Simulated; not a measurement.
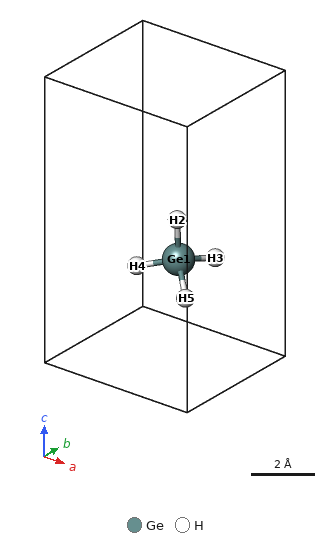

*The input geometry (ball-and-stick view of the cell of the calculation, with the vacuum cut short, seen slightly off an axis; atoms are numbered from 1 in the order of the input). An atom can appear more than once, as a periodic image.*

**Run report: GeH$_{4}$, single-point calculation**

The run: single-point calculation of GeH$_{4}$ (molecule in a box, 5 atoms in the cell). Method and program: DFT PBE+D3(BJ), scalar-relativistic, plane waves, PAW, no spin polarisation.

The structure derives from an entry of the Crystallography Open Database. It belongs to a series of runs on one base structure; here: the molecular layer at its places in the relaxed adsorbed structure. Figures and captions count atoms from 1; the log counts them from 0 in places.

### Input file
```yaml
crystal:
  lattice:
    - [7.7015734665, 0.0, 0.0]
    - [-3.8507867332, 6.6697582711, 0.0]
    - [0.0, 0.0, 27.5025469535]
  atoms:
    - { symbol: Ge, position: [0.8883964405, 1.0744190411, 0.6510860428] }
    - { symbol: H, position: [0.9143253068, 1.0229931722, 0.7037181001] }
    - { symbol: H, position: [0.9889169347, 1.3021716211, 0.6436971539] }
    - { symbol: H, position: [0.6656989682, 0.9720748139, 0.6370773995] }
    - { symbol: H, position: [0.9921484306, 0.9948726284, 0.6160624504] }
basis:
  ecutwfc: 420
kpoints:
  mp_grid: { grid: [3, 3, 1] }
hamiltonian:
  xc: pbe
  dispersion: d3bj
scf:
  occupations: { method: gaussian, width: 0.05 }
output:
  forces: true
  eigenvalues: true
  write_density: true
  volumetric_format: npy
efield:
  axis: 3
  dipole_correction: true
  ramp_width: 0.04
```

Hardware: 4 threads of Intel Xeon (Sapphire Rapids), 64 GiB of memory available, shared host.

Launch command:
```bash
dft run input.yaml --threads 4 --pin off --max-ram 10240MiB --backend cpu --events-out ev --progress --plain --runs-dir out
```

### Log
```
Engine: dft, x86_64-unknown-linux-gnu
Pseudopotentials: kind: paw
Pseudopotential: Ge, paw, valence charge 14, recommended cutoff 420 eV (normal), Ge.paw
Pseudopotential: H, paw, valence charge 1, recommended cutoff 420 eV (normal), H.paw
Functional definition: PBE
  parameter kappa = 0.804
  parameter beta = 0.06672455060314922
  exchange = pbe_x(kappa = kappa, mu = beta*pi^2/3)
  correlation = pbe_c(beta = beta)
Crystal: 5 atoms, lattice volume = 1412.741 Å³
Basis set: ecut = 420 eV, 27541 PW (Γ), exchange–correlation on 108×108×384 points (8 copies of the dense FFT grid, shifted against one another)
Bands: 14, of which v1, the nominal top of the filled ones, is band 9 counted from 1 (8 counted from 0)
Symmetry: 1 space group operations
Space group: P1 (ITA 1), of the structure as read, at distance tolerance 1.1e-4 Å
k-points: 5 of 9 (time reversal used)
Non-local potential: Ge, projectors of the file, l = 0: 2, l = 1: 2, l = 2: 3, l = 3: 1
Non-local potential: H, projectors of the file, l = 0: 2, l = 1: 1
PAW form: soft (Blöchl's): semilocal exchange-correlation on the pseudo side does not see the compensation charge
PAW one-centre angular grid: Ge, 590 points (default); XC on 64 Gauss nodes
PAW one-centre angular grid: H, 110 points (default); XC on 64 Gauss nodes
Initial density: superposition of atomic densities (neutral atoms: chi_scale 0, normalization atom), corrected by the library's trained network
Initial wavefunctions: pseudopotential atomic-orbital guess
Functional: x = pbe(κ = 0.804, μ = 0.2195149727645171), c = pbe(β = 0.06672455060314922)
SCF iter   1: F=—  HF=-4357.957484 eV  |F-HF|=—  |Δ(HF+E_count)|=         —  Δρ=3.99e-4  dr2=2.98e-3  ethr=1.77e-3  p=0.013 e·Å  D=1.71e-3 V/Å  ΔV_dip=-0.05 eV  dr2_dipole=1.56e-6  V_vac-E_F(+/−)=4.76/4.81 eV  ⟨swp⟩=8.6  Hψ=568  notcnv=0
efield: sawtooth ramp at fractional position 0.1399 (placed from the atoms, in the widest stretch of the axis that holds none; the zero of the levels goes with the place), width 0.0400; the density the first Hamiltonian is built on has a dipole p = 0.013 e·Å; the dipole correction subtracts the counter field D = 1.71e-3 V/Å, which shifts the + side's vacuum level by -0.05 eV against the − side's; the planar-averaged density in the ramp window peaks in size at 1.8e-6 e/Å³
preconditioner: auto → Resta (q_TF=auto, 1.319 Å⁻¹)  ε∞=1.1  [insulator: Δε(μ)=6.823 eV  Ē_g=9.645 eV  σ=0.050 eV  W_gap=1.00  n_scr=64 (ndim 8)  ℏωp=2.8 eV  f_vac=0.903  D(μ)=0.00/eV (n_scr^D=0)  ε∞_Penn≈1.1  vacuum switching on, ρ_ref=6.7e-3 e/Å³]
SCF iter   2: F=—  HF=-4357.962879 eV  |F-HF|=—  |Δ(HF+E_count)|=   5.39e-3  Δρ=2.26e-4  dr2=8.99e-4  ethr=1.65e-5  p=0.016 e·Å  D=2.00e-3 V/Å  ΔV_dip=-0.06 eV  dr2_dipole=4.05e-8  V_vac-E_F(+/−)=4.75/4.81 eV  ⟨swp⟩=2.0  Hψ=175  notcnv=0  defer=5
SCF iter   3: F=—  HF=-4357.963667 eV  |F-HF|=—  |Δ(HF+E_count)|=   7.88e-4  Δρ=1.18e-4  dr2=1.97e-4  ethr=5.00e-6  p=0.016 e·Å  D=2.02e-3 V/Å  ΔV_dip=-0.06 eV  dr2_dipole=3.04e-8  V_vac-E_F(+/−)=4.75/4.80 eV  ⟨swp⟩=2.0  Hψ=93  notcnv=0  defer=5
SCF iter   4: F=—  HF=-4357.964759 eV  |F-HF|=—  |Δ(HF+E_count)|=   1.09e-3  Δρ=5.29e-5  dr2=3.17e-5  ethr=1.09e-6  p=0.016 e·Å  D=2.08e-3 V/Å  ΔV_dip=-0.06 eV  dr2_dipole=5.78e-9  V_vac-E_F(+/−)=4.73/4.78 eV  ⟨swp⟩=3.0  Hψ=136  notcnv=0  defer=5
SCF iter   5: F=—  HF=-4357.964750 eV  |F-HF|=—  |Δ(HF+E_count)|=   9.03e-6  Δρ=3.12e-5  dr2=1.74e-5  ethr=1.76e-7  p=0.016 e·Å  D=2.10e-3 V/Å  ΔV_dip=-0.06 eV  dr2_dipole=2.50e-11  V_vac-E_F(+/−)=4.73/4.78 eV  ⟨swp⟩=2.0  Hψ=109  notcnv=0  defer=5
SCF iter   6: F=—  HF=-4357.964745 eV  |F-HF|=—  |Δ(HF+E_count)|=   5.19e-6  Δρ=9.38e-6  dr2=1.66e-6  ethr=9.69e-8  p=0.016 e·Å  D=2.10e-3 V/Å  ΔV_dip=-0.06 eV  dr2_dipole=2.43e-13  V_vac-E_F(+/−)=4.73/4.78 eV  ⟨swp⟩=2.0  Hψ=91  notcnv=0  defer=5
SCF iter   7: F=-4357.964744 eV  HF=-4357.964744 eV  |F-HF|=2.11e-8  |Δ(HF+E_count)|=   4.54e-7  Δρ=1.72e-6  dr2=5.40e-8  ethr=5.56e-10  p=0.016 e·Å  D=2.09e-3 V/Å  ΔV_dip=-0.06 eV  dr2_dipole=1.60e-12  V_vac-E_F(+/−)=4.73/4.78 eV  ⟨swp⟩=14.0  Hψ=477  notcnv=0
SCF 1 converged in 7 iterations: F = -4357.964744 eV  dr2 = 5.40e-8
  greatest PAW one-centre occupation: 0.998 electrons in one spin orbital (limit 2), on the Ge atom at site 0 (counted from 0), in its partial waves of l = 2
SCF converged after 7 iterations
Free energy (F): -4357.964744 eV
Harris-Foulkes:  -4357.964744 eV  (|F-HF|=2.11e-8)
Internal energy: -4357.964744 eV  (E = F + TS)
E sigma→0 (E₀):  -4357.964744 eV
Fermi energy:    -4.500076 eV
Dipole field:    D = 0.002093 V/Å  (p = 0.016343 e·Å, saw-weighted, corrected)
Work function:   Φ+ = 4.7258 eV   Φ− = 4.7834 eV
Levels:          The Fermi level and band energies are counted from a zero that moves with the ramp; work functions are not
--- Per-component energies (eV) ---
  E_band       = -359.545200
  E_kinetic    = 162.712434
  E_local      = -6291.010235  (includes V_loc(G=0)·N_el)
  E_nonlocal   = 427.002474
  E_hartree    = 2884.760470
  E_xc         = -109.518641
  E_vxc        = -108.256650  (∫ρ·V_xc dr)
  E_paw        = -2024.156457  (= ΣΔE_a)
  E_vpaw       = -319.523443  (= ΣTr[D̂ρ^β])
  E_aug_tail   = -0.004678  (compensation charges beyond the density's cutoff)
  E_efield     = 0.000017  (sawtooth field / dipole correction)
  E_vefield    = 0.009376  (∫n·V_field dr)
  E_ewald      = 592.303062
  E_disp       = -0.053192  (pairwise vdW)
  E_smearing   = -0.000000  (= −TS)
  E_closure    = -0.000000  (closes the sum)
  Σ components = -4357.964744   (vs F -4357.964744, Δ=0.00e0)
--- Forces (eV/Å), atoms counted from 1 ---
  atom   1  Ge     0.35334324    -0.17372712    -0.31798588
  atom   2  H     -0.07668002     0.05411577    -0.07701553
  atom   3  H     -0.04728660    -0.02011217     0.08138273
  atom   4  H     -0.01296825     0.04118342     0.08051169
  atom   5  H     -0.21634139     0.09849120     0.23309859
  max |Σ_I F_I| component: 6.70e-5 eV/Å
--- Band table (eV; the first three rows and the last of 5) ---
  k-point 0: bands = ["-28.3724", "-28.3724", "-28.3699", "-28.3005", "-28.2999", "-13.8777", "-8.1425", "-8.1034", "-7.9213", "-1.0789", "0.0994", "0.2101", "0.3804", "0.4641"]
  k-point 1: bands = ["-28.3724", "-28.3724", "-28.3699", "-28.3005", "-28.2999", "-13.8769", "-8.1428", "-8.1136", "-7.9242", "-0.6663", "0.1804", "0.3455", "0.4854", "0.6080"]
  k-point 2: bands = ["-28.3724", "-28.3724", "-28.3699", "-28.3005", "-28.2999", "-13.8769", "-8.1417", "-8.1141", "-7.9249", "-0.6658", "0.1693", "0.3663", "0.4630", "0.6206"]
  k-point 4: bands = ["-28.3724", "-28.3724", "-28.3699", "-28.3005", "-28.2999", "-13.8770", "-8.1445", "-8.1057", "-7.9303", "-0.6763", "0.0877", "0.3237", "0.6277", "0.6831"]
```

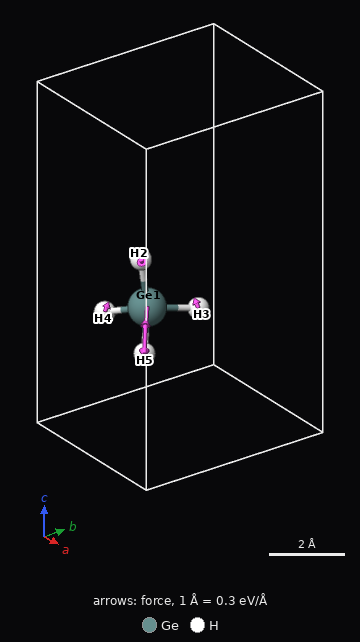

*Forces on the atoms as pink arrows (ball-and-stick view of the cell of the calculation, with the vacuum cut short, seen slightly off an axis; atoms are numbered from 1 in the order of the input).*

The largest act on Ge1 (0.51 eV/Å); H5 (0.33 eV/Å). The geometry is not a stationary point of this energy.

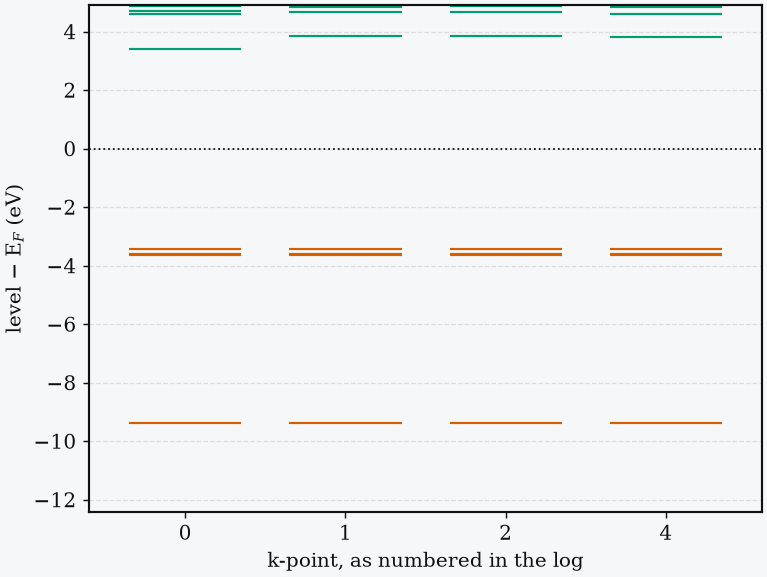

*Kohn–Sham levels near the Fermi level (dotted) at the few k-points that the log prints; levels within 0.02 eV of each other stand side by side.*

Among these points the highest filled and lowest empty levels are 6.84 eV apart, which is the gap on the mesh.

### Results in brief

| quantity | value |
| --- | --- |
| outcome | converged |
| electrons treated | 18 |
| free energy | −4357.9647 eV |
| Fermi energy | −4.500 eV |
| gap on the k-point mesh | 6.84 eV |
| largest force (length of the vector) | 0.506 eV/Å |
| wall time | 3.3 s (CPU time 12 s) |
| peak memory | 1.4 GiB |
